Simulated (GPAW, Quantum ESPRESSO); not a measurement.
# ZnO (zincite, P6_3mc): the Zn K absorption edge, part 3 of 3

Aim: the Zn K edge of ZnO (zincite, P6_3mc) by two routes, a Lanczos recursion (XSpectra) and a sum over empty bands (GPAW), to see which features are robust.

Quantum ESPRESSO 7.5 and GPAW 26.7.0; core-hole supercells, plane-wave PAW LDA.

So far. Step 14 (Spectrum with FCH, Zn atom 1 (GPAW)): The hole costs E(hole) − E(ground) = 9666.18 eV, and the lowest empty level of the hole cell on the spectrum's mesh lies at 4.08 eV, which puts the zero at 9670.26 eV. With the free-atom term of -30.82 eV for this edge, the photon energy is 9639.44 eV. Step 15 (Excitation energy, Zn atom 1 (GPAW)): The total-energy difference is 9672.14 eV. With the free-atom term of -30.82 eV for this edge, the photon energy is 9641.32 eV.

**16. The two programs side by side**

The line shapes differ (Lorentzian half width 0.83 eV up to 4 eV, rising linearly to 1.75 eV at 25 eV (not a setting of the program: the run's 0.4 eV curve was folded afterwards with a further Lorentzian), against Gaussian full width 1.67 eV up to 4 eV, rising linearly to 3.5 eV at 25 eV), so both get a further Gaussian of 1.5 eV full width before they are compared; the Lorentzian tails remain.

```csv
E (eV),XSpectra,GPAW
-2.00,0.07,0.00
-1.25,0.08,0.00
-0.50,0.09,0.00
0.25,0.11,0.00
1.00,0.14,0.01
1.75,0.18,0.04
2.50,0.25,0.09
3.25,0.38,0.23
4.00,0.56,0.46
4.75,0.75,0.73
5.50,0.93,0.96
6.25,1.08,1.14
7.00,1.21,1.27
7.75,1.32,1.38
8.50,1.41,1.48
9.25,1.53,1.67
10.00,1.69,1.92
10.75,1.80,2.13
11.50,1.79,2.12
12.25,1.62,1.85
13.00,1.39,1.48
13.75,1.23,1.21
14.50,1.11,1.02
15.25,0.99,0.87
16.00,0.89,0.73
16.75,0.84,0.65
17.50,0.84,0.66
18.25,0.88,0.74
19.00,0.96,0.88
19.75,1.04,1.03
20.50,1.10,1.13
21.25,1.13,1.17
22.00,1.11,1.15
22.75,1.08,1.09
23.50,1.04,1.02
24.25,1.01,0.96
25.00,0.97,0.91
25.75,0.93,0.86
26.50,0.90,0.82
27.25,0.88,0.80
28.00,0.88,0.79
28.75,0.88,0.79
29.50,0.88,0.79
30.25,0.87,0.78
31.00,0.84,0.75
31.75,0.80,0.71
```

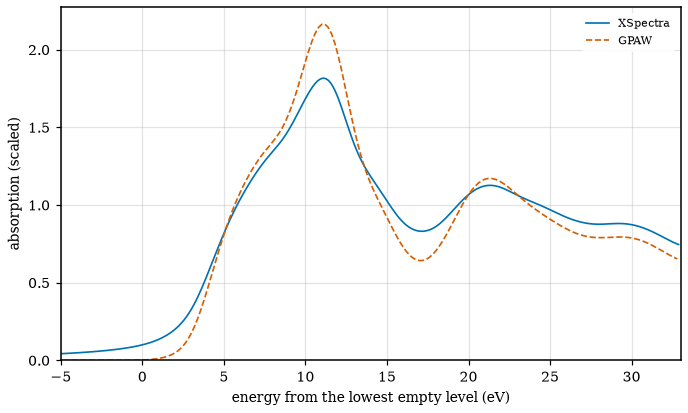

XSpectra and GPAW after a common extra broadening.

```
                                                                           XSpectra         GPAW
                                                k mesh of the spectrum        4×4×4        5×5×5
                                                           cutoff (eV)          844          500
highest intensity below 24 eV after the common broadening, eV (height)  11.1 (1.82)  11.2 (2.16)
                                    zero, corrected photon energy (eV)       9644.3       9639.4
                                    core time, hole field and spectrum       17 min            –
```

**17. With and without the hole**

XSpectra's curves. Both curves are counted from their own zero, so only the shift of weight within the empty states shows.

| E (eV) | no hole | FCH |
| --- | --- | --- |
| -2.0 | 0.06 | 0.07 |
| -1.0 | 0.07 | 0.08 |
| 0.0 | 0.08 | 0.10 |
| 1.0 | 0.11 | 0.13 |
| 2.0 | 0.15 | 0.19 |
| 3.0 | 0.22 | 0.30 |
| 4.0 | 0.32 | 0.55 |
| 5.0 | 0.46 | 0.83 |
| 6.0 | 0.55 | 1.05 |
| 7.0 | 0.70 | 1.22 |
| 8.0 | 0.84 | 1.35 |
| 9.0 | 1.02 | 1.46 |
| 10.0 | 1.35 | 1.70 |
| 11.0 | 1.64 | 1.87 |
| 12.0 | 1.96 | 1.74 |
| 13.0 | 2.06 | 1.35 |
| 14.0 | 1.80 | 1.18 |
| 15.0 | 1.56 | 1.03 |
| 16.0 | 1.27 | 0.87 |
| 17.0 | 1.13 | 0.82 |
| 18.0 | 1.09 | 0.84 |
| 19.0 | 1.12 | 0.96 |
| 20.0 | 1.25 | 1.08 |
| 21.0 | 1.37 | 1.14 |
| 22.0 | 1.42 | 1.12 |
| 23.0 | 1.37 | 1.06 |
| 24.0 | 1.37 | 1.02 |
| 25.0 | 1.42 | 0.97 |
| 26.0 | 1.39 | 0.92 |
| 27.0 | 1.34 | 0.88 |
| 28.0 | 1.30 | 0.87 |
| 29.0 | 1.27 | 0.88 |
| 30.0 | 1.23 | 0.88 |
| 31.0 | 1.23 | 0.85 |
| 32.0 | 1.19 | 0.79 |

With each curve scaled to its own mean, the area from −2 to 6 eV with the hole is 2.7 against 1.7, and the centre of weight from −1 to 20 eV moves by -1.3 eV: the hole pulls the absorber's empty states down.

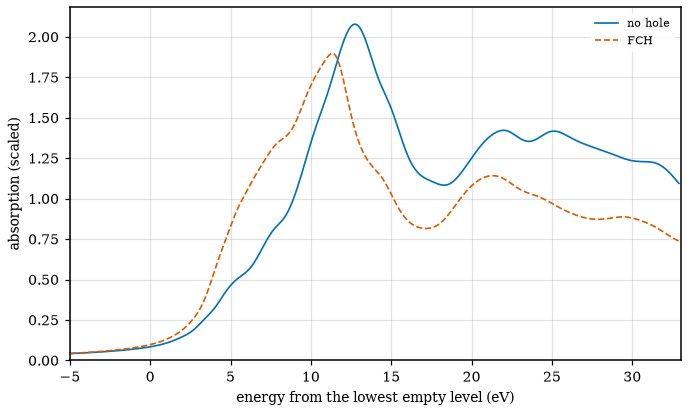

The Zn K edge with and without the core hole, each from its own zero; the highest intensity below 24 eV lies at 11.4 eV with the hole.

**18. Against the measurement**

Features are paired by their description (first, strongest, rising edge, steepest rise) or, failing that, by nearness after a common offset; their character isn't checked. The paper's energy calibration isn't stated.

XSpectra LDA (Lorentzian half width 0.83 eV up to 4 eV, rising linearly to 1.75 eV at 25 eV (not a setting of the program: the run's 0.4 eV curve was folded afterwards with a further Lorentzian)):

| measured feature | measured (eV) | computed feature | computed (eV) | difference (eV) |
| --- | --- | --- | --- | --- |
| Zn K-edge, absorption maximum (white line) of the equilibrium XANES spectrum | 9669 | strongest maximum | 9655.7 | -13.3 |

GPAW LDA (Gaussian full width 1.67 eV up to 4 eV, rising linearly to 3.5 eV at 25 eV):

| measured feature | measured (eV) | computed feature | computed (eV) | difference (eV) |
| --- | --- | --- | --- | --- |
| Zn K-edge, absorption maximum (white line) of the equilibrium XANES spectrum | 9669 | strongest maximum | 9650.6 | -18.4 |

**19. Runs not followed above**

These runs aren't followed: redraws of a spectrum that repeat one shown, runs with a planted fault or a state judged unsound, or a program's part that gave no sound spectrum.

| program | step | status | elapsed |
| --- | --- | --- | --- |
| Quantum ESPRESSO | no core hole, redrawn | converged | 4.5 s |
| Quantum ESPRESSO | spectrum with FCH, redrawn | converged | 3.4 s |

**20. Results**

```yaml
absorber_and_edge: Zn K, atom 1 of the ground-state input (counted from 1)
surroundings: 4 O at 1.97 Å (tetrahedral, site symmetry 3m)
highest_intensity_below_24_ev_xspectra_narrow_line: 11.4 eV above the zero, height 1.90
photon_energy_of_the_zero_with_the_added_terms: 9644.3 eV (raw 9675.1 eV; LDA puts this hole about 19 eV below PBE, itself good to a few eV)
```

**Reading.** XSpectra LDA lies 13.3 eV below the measured energy; the functional alone would put it 19 eV low, so against PBE it would lie 6 eV above. GPAW LDA lies 18.4 eV below the measured energy, of which about 19 eV is this functional's underpricing of the hole against PBE in the free atom. Energy scales of different experiments differ by up to about 1 eV. The two programs agree on the overall shape: 14 % r.m.s. remains over the first 14 eV after a relative shift of 0.0 eV, and their photon-energy zeros differ by 4.8 eV. What differs may come from the PAW partial waves, meshes, cutoffs and line shapes. An offset of the zeros of this size is more than meshes or line shapes can give; the atomic core treatment of the two data sets is the likely place. In XSpectra the Zn K edge of atom 1, with 4 O at 1.97 Å (tetrahedral, site symmetry 3m), has its highest intensity of the first 24 eV at 11.4 eV above the zero, near 9656 eV in photon energy (LDA puts this hole about 19 eV below PBE, itself good to a few eV), 1.9 times the mean level of the first 20 eV (Lorentzian half width 0.83 eV up to 4 eV, rising linearly to 1.75 eV at 25 eV (not a setting of the program: the run's 0.4 eV curve was folded afterwards with a further Lorentzian)). In XSpectra: With each curve scaled to its own mean, the area from −2 to 6 eV with the hole is 2.7 against 1.7, and the centre of weight from −1 to 20 eV moves by -1.3 eV: the hole pulls the absorber's empty states down. In GPAW: With each curve scaled to its own mean, the area from −2 to 6 eV with the hole is 2.0 against 1.0, and the centre of weight from −1 to 20 eV moves by -1.4 eV: the hole pulls the absorber's empty states down. The quadrupole part peaks at 21.0 eV with 0.2 % of the dipole spectrum's mean level. In XSpectra the neutral-cell energy lies +1.9 eV from the charged-cell zero, a gap made of the charged-cell error and of where the added electron settles. In GPAW the neutral-cell energy lies +1.9 eV from the charged-cell zero, a gap made of the charged-cell error and of where the added electron settles. In XSpectra, at the Zn K edge of atom 1 polarisation matters most near 11.5 eV, where the curves differ by 1.1 on this scale. The holes are only 5.6 Å apart, so the shape is probably not converged with cell size; no larger cell was run here. The structure is a published determination, not relaxed.

Measured cost of this study's runs, whether or not they are used above (LDA, ZnO), on shared hosts:

| program | run | atoms | k-mesh | cutoff | spectrum's k-mesh | empty bands | core hole | hardware | wall time |
| --- | --- | --- | --- | --- | --- | --- | --- | --- | --- |
| Quantum ESPRESSO's pw.x | SCF | 4 | 9×9×5 | 62 Ry | – | – | – | 4 MPI ranks of Intel Xeon 6975P-C (Granite Rapids) | 15 s |
| Quantum ESPRESSO's xspectra.x | absorption spectrum | 4 | 6×6×4 | 62 Ry | – | – | – | 4 MPI ranks of Intel Xeon 6975P-C (Granite Rapids) | 31 s |
| Quantum ESPRESSO's xspectra.x | a stored spectrum broadened anew | 4 | 6×6×4 | 62 Ry | – | – | – | 1 thread of Intel Xeon 6975P-C (Granite Rapids) | 4.5 s |
| Quantum ESPRESSO's pw.x | SCF | 12 | 4×4×4 | 62 Ry | – | – | FCH | 4 MPI ranks of Intel Xeon 6975P-C (Granite Rapids) | 1.8 min |
| Quantum ESPRESSO's xspectra.x | absorption spectrum | 12 | 4×4×4 | 62 Ry | – | – | FCH | 4 MPI ranks of Intel Xeon 6975P-C (Granite Rapids) | 2.5 min |
| Quantum ESPRESSO's xspectra.x | a stored spectrum broadened anew | 12 | 4×4×4 | 62 Ry | – | – | FCH | 1 thread of Intel Xeon 6975P-C (Granite Rapids) | 3.4 s |

Each time is that of one step. Some steps read the files of earlier runs, which need not all be listed here.

[Logs are printed without paths, hosts, clocks, repeated set-up lines and the standing remarks that a program may print on its own settings, such as how far it seeks lower states.]

[Hosts, paths, dates, database ids (printed as entryN), source tags and the programs' standing remarks are cut or masked in the printed files.]

[Lists of maxima count a maximum above −3 eV only where it reaches 4 % of the highest in the window and stands out from its surroundings by 2 % of it (1.5 % where it reaches 55 %); shoulders and weaker maxima are passed over, and of the rest the first, up to two pre-edge ones and the few strongest are named.]
